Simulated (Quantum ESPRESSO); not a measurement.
# Relaxation of cell and atoms, with input and output: La (part 1 of 2)

- system: La (P6₃/mmc, 2 atoms in the cell)
- method: Kohn-Sham DFT of a periodic cell, PBEsol, PseudoDojo 0.4.1 SR PBEsol standard, no spin polarisation (Quantum ESPRESSO 7.5)

The structure derives from an entry of the Crystallography Open Database.

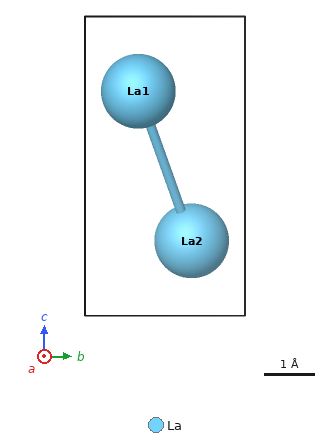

Figure 1. The input geometry (ball-and-stick view of the cell of the calculation, along the a axis; atoms are numbered from 1 in the order of the input). Near neighbours in the crystal (not all of them lie inside the picture): La has 12 La at 3.73 to 3.75 Å.

Input file
```
&CONTROL
  calculation = 'vc-relax'
  prefix = 'pwscf'
  outdir = './tmp'
  pseudo_dir = './pseudo'
  tprnfor = .true.
  tstress = .true.
  disk_io = 'low'
  nstep = 40
  forc_conv_thr = 0.0004
  etot_conv_thr = 1d-05
/
&SYSTEM
  ibrav = 0
  nat = 2
  ntyp = 1
  ecutwfc = 110
  nbnd = 18
  occupations = 'smearing'
  smearing = 'fd'
  degauss = 0.00367493
/
&ELECTRONS
  conv_thr = 4d-10
  electron_maxstep = 120
  mixing_beta = 0.5
/
&IONS
  ion_dynamics = 'bfgs'
/
&CELL
  cell_dynamics = 'bfgs'
  press = 0
  press_conv_thr = 0.3
/
ATOMIC_SPECIES
La   138.9055 La.upf
CELL_PARAMETERS angstrom
   3.7500000000    0.0000000000    0.0000000000
  -1.8750000000    3.2475952642    0.0000000000
   0.0000000000    0.0000000000    6.0700000000
ATOMIC_POSITIONS crystal
La     0.6666666667    0.3333333333    0.7500000000
La     0.3333333333    0.6666666667    0.2500000000
K_POINTS automatic
8 8 5 0 0 0
```

Run on 1 thread of Arm Neoverse V1, 24 GiB of memory available, shared host.

Run as:
```bash
OMP_NUM_THREADS=1 pw.x -in pw.in > pw.out
```

Output
```
This program is part of the open-source Quantum ESPRESSO suite
     for quantum simulation of materials; please cite
         "P. Giannozzi et al., J. Phys.:Condens. Matter 21 395502 (2009);
         "P. Giannozzi et al., J. Phys.:Condens. Matter 29 465901 (2017);
         "P. Giannozzi et al., J. Chem. Phys. 152 154105 (2020);
          URL
     in publications or presentations arising from this work. More details at

     Message from routine setup:
     using ibrav=0 with symmetry is DISCOURAGED, use correct ibrav instead

     G-vector sticks info
     --------------------
     sticks:   dense  smooth     PW     G-vecs:    dense   smooth      PW
     Sum        1519    1519    433                77675    77675   11537

     Using Slab Decomposition

     bravais-lattice index     =            0
     lattice parameter (alat)  =       7.0865  a.u.
     unit-cell volume          =     498.8597 (a.u.)^3
     number of atoms/cell      =            2
     number of atomic types    =            1
     number of electrons       =        22.00
     number of Kohn-Sham states=           18
     kinetic-energy cutoff     =     110.0000  Ry
     charge density cutoff     =     440.0000  Ry
     scf convergence threshold =      4.0E-10
     mixing beta               =       0.5000
     number of iterations used =            8  plain     mixing
     energy convergence thresh.=      1.0E-05
     force convergence thresh. =      4.0E-04
     press convergence thresh. =      3.0E-01
     Exchange-correlation= PBESOL
                           (   1   4  10   8   0   0   0)
     nstep                     =           40

     celldm(1)=   7.086473  celldm(2)=   0.000000  celldm(3)=   0.000000
     celldm(4)=   0.000000  celldm(5)=   0.000000  celldm(6)=   0.000000

     crystal axes: (cart. coord. in units of alat)
               a(1) = (   1.000000   0.000000   0.000000 )
               a(2) = (  -0.500000   0.866025   0.000000 )
               a(3) = (   0.000000   0.000000   1.618667 )

     reciprocal axes: (cart. coord. in units 2 pi/alat)
               b(1) = (  1.000000  0.577350 -0.000000 )
               b(2) = (  0.000000  1.154701  0.000000 )
               b(3) = (  0.000000 -0.000000  0.617792 )

     PseudoPot. # 1 for La read from file:
     La.upf
     Pseudo is Norm-conserving + core correction, Zval = 11.0
     Generated using ONCVPSP code by D. R. Hamann
     Using radial grid of 1812 points,  8 beta functions with:
                l(1) =   0
                l(2) =   0
                l(3) =   1
                l(4) =   1
                l(5) =   2
                l(6) =   2
                l(7) =   3
                l(8) =   3

     atomic species   valence    mass     pseudopotential
     La               11.00   138.90550     La( 1.00)

     24 Sym. Ops., with inversion, found (12 have fractional translation)

   Cartesian axes

     site n.     atom                  positions (alat units)
         1        La     tau(   1) = (   0.5000000   0.2886751   1.2140000  )
         2        La     tau(   2) = (  -0.0000000   0.5773503   0.4046667  )

     number of k points=    30  Fermi-Dirac smearing, width (Ry)=  0.0037
                       cart. coord. in units 2pi/alat
        k(    1) = (   0.0000000   0.0000000   0.0000000), wk =   0.0062500
        k(    2) = (   0.0000000   0.0000000   0.1235585), wk =   0.0125000
        k(    3) = (   0.0000000   0.0000000   0.2471170), wk =   0.0125000
        k(    4) = (   0.0000000   0.1443376   0.0000000), wk =   0.0375000
        k(    5) = (   0.0000000   0.1443376   0.1235585), wk =   0.0750000
        k(    6) = (   0.0000000   0.1443376   0.2471170), wk =   0.0750000
        k(    7) = (   0.0000000   0.2886751   0.0000000), wk =   0.0375000
        k(    8) = (   0.0000000   0.2886751   0.1235585), wk =   0.0750000
        k(    9) = (   0.0000000   0.2886751   0.2471170), wk =   0.0750000
        k(   10) = (   0.0000000   0.4330127   0.0000000), wk =   0.0375000
        k(   11) = (   0.0000000   0.4330127   0.1235585), wk =   0.0750000
        k(   12) = (   0.0000000   0.4330127   0.2471170), wk =   0.0750000
        k(   13) = (   0.0000000  -0.5773503   0.0000000), wk =   0.0187500
        k(   14) = (   0.0000000  -0.5773503   0.1235585), wk =   0.0375000
        k(   15) = (   0.0000000  -0.5773503   0.2471170), wk =   0.0375000
        k(   16) = (   0.1250000   0.2165064   0.0000000), wk =   0.0375000
        k(   17) = (   0.1250000   0.2165064   0.1235585), wk =   0.0750000
        k(   18) = (   0.1250000   0.2165064   0.2471170), wk =   0.0750000
        k(   19) = (   0.1250000   0.3608439   0.0000000), wk =   0.0750000
        k(   20) = (   0.1250000   0.3608439   0.1235585), wk =   0.1500000
        k(   21) = (   0.1250000   0.3608439   0.2471170), wk =   0.1500000
        k(   22) = (   0.1250000   0.5051815   0.0000000), wk =   0.0750000
        k(   23) = (   0.1250000   0.5051815   0.1235585), wk =   0.1500000
        k(   24) = (   0.1250000   0.5051815   0.2471170), wk =   0.1500000
        k(   25) = (   0.2500000   0.4330127   0.0000000), wk =   0.0375000
        k(   26) = (   0.2500000   0.4330127   0.1235585), wk =   0.0750000
        k(   27) = (   0.2500000   0.4330127   0.2471170), wk =   0.0750000
        k(   28) = (   0.2500000   0.5773503   0.0000000), wk =   0.0375000
        k(   29) = (   0.2500000   0.5773503   0.1235585), wk =   0.0750000
        k(   30) = (   0.2500000   0.5773503   0.2471170), wk =   0.0750000

     Dense  grid:    77675 G-vectors     FFT dimensions: (  48,  48,  80)

     Initial potential from superposition of free atoms

     starting charge      21.9837, renormalised to      22.0000
     Starting wfcs are   20 randomized atomic wfcs

     Self-consistent Calculation

     iteration #  1     ecut=   110.00 Ry     beta= 0.50
     Davidson diagonalization with overlap
     ethr =  1.00E-02,  avg # of iterations =  2.5

     Threshold (ethr) on eigenvalues was too large:
     Diagonalizing with lowered threshold

     Davidson diagonalization with overlap
     c_bands:  1 eigenvalues not converged
     c_bands:  1 eigenvalues not converged
     c_bands:  1 eigenvalues not converged
     c_bands:  4 eigenvalues not converged
     c_bands:  5 eigenvalues not converged
     c_bands:  1 eigenvalues not converged
     c_bands:  1 eigenvalues not converged
     c_bands:  2 eigenvalues not converged
     c_bands:  1 eigenvalues not converged
     c_bands:  2 eigenvalues not converged
     c_bands:  3 eigenvalues not converged
     c_bands:  2 eigenvalues not converged
     c_bands:  1 eigenvalues not converged
     c_bands:  2 eigenvalues not converged
     c_bands:  2 eigenvalues not converged
     c_bands:  3 eigenvalues not converged
     c_bands:  3 eigenvalues not converged
     c_bands:  2 eigenvalues not converged
     ethr =  2.42E-05,  avg # of iterations = 31.1

     total energy              =    -140.44175179 Ry
     estimated scf accuracy    <       0.00379705 Ry

     iteration #  2     ecut=   110.00 Ry     beta= 0.50
     Davidson diagonalization with overlap
     c_bands:  1 eigenvalues not converged
     c_bands:  1 eigenvalues not converged
     c_bands:  1 eigenvalues not converged
     c_bands:  1 eigenvalues not converged
     c_bands:  1 eigenvalues not converged
     c_bands:  3 eigenvalues not converged
     c_bands:  1 eigenvalues not converged
     c_bands:  3 eigenvalues not converged
     ethr =  1.73E-05,  avg # of iterations = 11.4

     total energy              =    -140.44239834 Ry
     estimated scf accuracy    <       0.00029081 Ry

     iteration #  3     ecut=   110.00 Ry     beta= 0.50
     Davidson diagonalization with overlap
     c_bands:  1 eigenvalues not converged
     c_bands:  1 eigenvalues not converged
     c_bands:  2 eigenvalues not converged
     c_bands:  2 eigenvalues not converged
     c_bands:  1 eigenvalues not converged
     c_bands:  1 eigenvalues not converged
     c_bands:  1 eigenvalues not converged
     c_bands:  1 eigenvalues not converged
     c_bands:  3 eigenvalues not converged
     c_bands:  3 eigenvalues not converged
     c_bands:  1 eigenvalues not converged
     c_bands:  4 eigenvalues not converged
     c_bands:  3 eigenvalues not converged
     c_bands:  3 eigenvalues not converged
     c_bands:  2 eigenvalues not converged
     c_bands:  3 eigenvalues not converged
     c_bands:  3 eigenvalues not converged
     c_bands:  2 eigenvalues not converged
     c_bands:  3 eigenvalues not converged
     c_bands:  4 eigenvalues not converged
     c_bands:  1 eigenvalues not converged
     c_bands:  2 eigenvalues not converged
     c_bands:  3 eigenvalues not converged
     c_bands:  1 eigenvalues not converged
     c_bands:  2 eigenvalues not converged
     c_bands:  4 eigenvalues not converged
     c_bands:  4 eigenvalues not converged
     ethr =  1.32E-06,  avg # of iterations = 20.0

     total energy              =    -140.44268469 Ry
     estimated scf accuracy    <       0.00006635 Ry

     iteration #  4     ecut=   110.00 Ry     beta= 0.50
     Davidson diagonalization with overlap
     c_bands:  1 eigenvalues not converged
     c_bands:  2 eigenvalues not converged
     c_bands:  2 eigenvalues not converged
     c_bands:  2 eigenvalues not converged
     c_bands:  2 eigenvalues not converged
     c_bands:  1 eigenvalues not converged
     c_bands:  2 eigenvalues not converged
     c_bands:  1 eigenvalues not converged
     c_bands:  1 eigenvalues not converged
     c_bands:  2 eigenvalues not converged
     c_bands:  1 eigenvalues not converged
     c_bands:  1 eigenvalues not converged
     c_bands:  4 eigenvalues not converged
     c_bands:  3 eigenvalues not converged
     ethr =  3.02E-07,  avg # of iterations = 13.7

     total energy              =    -140.44269656 Ry
     estimated scf accuracy    <       0.00004198 Ry

     iteration #  5     ecut=   110.00 Ry     beta= 0.50
     Davidson diagonalization with overlap
     c_bands:  2 eigenvalues not converged
     c_bands:  2 eigenvalues not converged
     c_bands:  3 eigenvalues not converged
     c_bands:  2 eigenvalues not converged
     c_bands:  2 eigenvalues not converged
     c_bands:  4 eigenvalues not converged
     c_bands:  2 eigenvalues not converged
     ethr =  1.91E-07,  avg # of iterations =  8.4

     total energy              =    -140.44270698 Ry
     estimated scf accuracy    <       0.00000030 Ry

     iteration #  6     ecut=   110.00 Ry     beta= 0.50
     Davidson diagonalization with overlap
     c_bands:  1 eigenvalues not converged
     c_bands:  2 eigenvalues not converged
     c_bands:  2 eigenvalues not converged
     c_bands:  1 eigenvalues not converged
     c_bands:  2 eigenvalues not converged
     c_bands:  1 eigenvalues not converged
     c_bands:  3 eigenvalues not converged
     c_bands:  2 eigenvalues not converged
     c_bands:  1 eigenvalues not converged
     c_bands:  1 eigenvalues not converged
     c_bands:  1 eigenvalues not converged
     c_bands:  1 eigenvalues not converged
     c_bands:  4 eigenvalues not converged
     c_bands:  4 eigenvalues not converged
     c_bands:  3 eigenvalues not converged
     ethr =  1.36E-09,  avg # of iterations = 18.6

     total energy              =    -140.44271296 Ry
     estimated scf accuracy    <       0.00000049 Ry

     iteration #  7     ecut=   110.00 Ry     beta= 0.50
     Davidson diagonalization with overlap
     c_bands:  1 eigenvalues not converged
     c_bands:  2 eigenvalues not converged
     c_bands:  1 eigenvalues not converged
     c_bands:  2 eigenvalues not converged
     c_bands:  1 eigenvalues not converged
     ethr =  1.36E-09,  avg # of iterations =  6.9

     total energy              =    -140.44271299 Ry
     estimated scf accuracy    <       0.00000005 Ry

     iteration #  8     ecut=   110.00 Ry     beta= 0.50
     Davidson diagonalization with overlap
     c_bands:  1 eigenvalues not converged
     c_bands:  3 eigenvalues not converged
     c_bands:  2 eigenvalues not converged
     ethr =  2.12E-10,  avg # of iterations =  9.1

     total energy              =    -140.44271303 Ry
     estimated scf accuracy    <          1.5E-09 Ry

     iteration #  9     ecut=   110.00 Ry     beta= 0.50
     Davidson diagonalization with overlap
     c_bands:  3 eigenvalues not converged
     c_bands:  1 eigenvalues not converged
     c_bands:  1 eigenvalues not converged
     c_bands:  2 eigenvalues not converged
     ethr =  6.59E-12,  avg # of iterations = 14.5

     total energy              =    -140.44271303 Ry
     estimated scf accuracy    <          1.8E-09 Ry

     iteration # 10     ecut=   110.00 Ry     beta= 0.50
     Davidson diagonalization with overlap
     c_bands:  1 eigenvalues not converged
     ethr =  6.59E-12,  avg # of iterations =  3.0

     total energy              =    -140.44271303 Ry
     estimated scf accuracy    <          4.3E-10 Ry

[... 62 further cycles ...]
     iteration #  4     ecut=   110.00 Ry     beta= 0.50
     Davidson diagonalization with overlap
     c_bands:  1 eigenvalues not converged
     c_bands:  1 eigenvalues not converged
     c_bands:  1 eigenvalues not converged
     c_bands:  1 eigenvalues not converged
     c_bands:  1 eigenvalues not converged
     c_bands:  3 eigenvalues not converged
     ethr =  2.60E-07,  avg # of iterations =  9.5

     total energy              =    -140.44423266 Ry
     estimated scf accuracy    <       0.00004040 Ry

     iteration #  5     ecut=   110.00 Ry     beta= 0.50
     Davidson diagonalization with overlap
     c_bands:  1 eigenvalues not converged
     c_bands:  1 eigenvalues not converged
     c_bands:  2 eigenvalues not converged
     ethr =  1.84E-07,  avg # of iterations =  5.4

     total energy              =    -140.44424163 Ry
     estimated scf accuracy    <       0.00000030 Ry

     iteration #  6     ecut=   110.00 Ry     beta= 0.50
     Davidson diagonalization with overlap
     c_bands:  1 eigenvalues not converged
     c_bands:  2 eigenvalues not converged
     c_bands:  1 eigenvalues not converged
     c_bands:  2 eigenvalues not converged
     c_bands:  1 eigenvalues not converged
     c_bands:  2 eigenvalues not converged
     c_bands:  3 eigenvalues not converged
     c_bands:  1 eigenvalues not converged
     ethr =  1.39E-09,  avg # of iterations = 16.4
```

The PBEsol cell relaxation behind this (2 atoms in its input) took 20 min of wall time on one thread of Arm Neoverse V1. The machine was shared with other jobs, which can slow a run.
